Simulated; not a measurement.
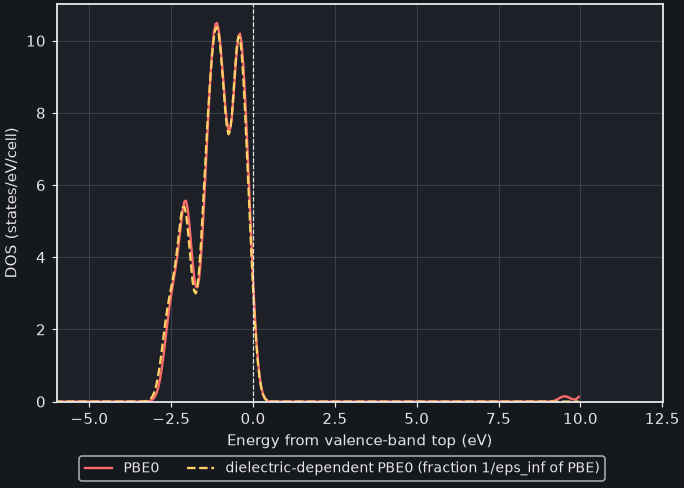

Total densities of states of BaLiF3, space group Pm-3m (No. 221), 5 atoms in the cell, by two methods on the same cell. The curves are built from the levels of the k mesh with Gaussians 0.4 eV wide, which also blur the band edges. Each is counted from its own valence-band top.

> How do the methods compare?

PBE0 gives a gap of 9.52 eV and dielectric-dependent PBE0 (fraction 1/eps_inf of PBE) gives a gap of 11.00 eV.

Settings. PBE0: DFT, PBE0, plane waves, PAW, no spin polarisation, 4×4×4 k mesh, 420 eV cutoff. dielectric-dependent PBE0 (fraction 1/eps_inf of PBE): DFT, dielectric-dependent PBE0 (fraction 1/eps_inf of PBE), plane waves, PAW, no spin polarisation, 4×4×4 k mesh, 420 eV cutoff.

Time and hardware: of two timed runs behind this (inputs of 5 atoms), the shorter needed 14 s of wall time and the longer 18 s, on 4 threads of Intel Xeon 6975P-C (Granite Rapids). The hosts were shared, and the program was a development build.
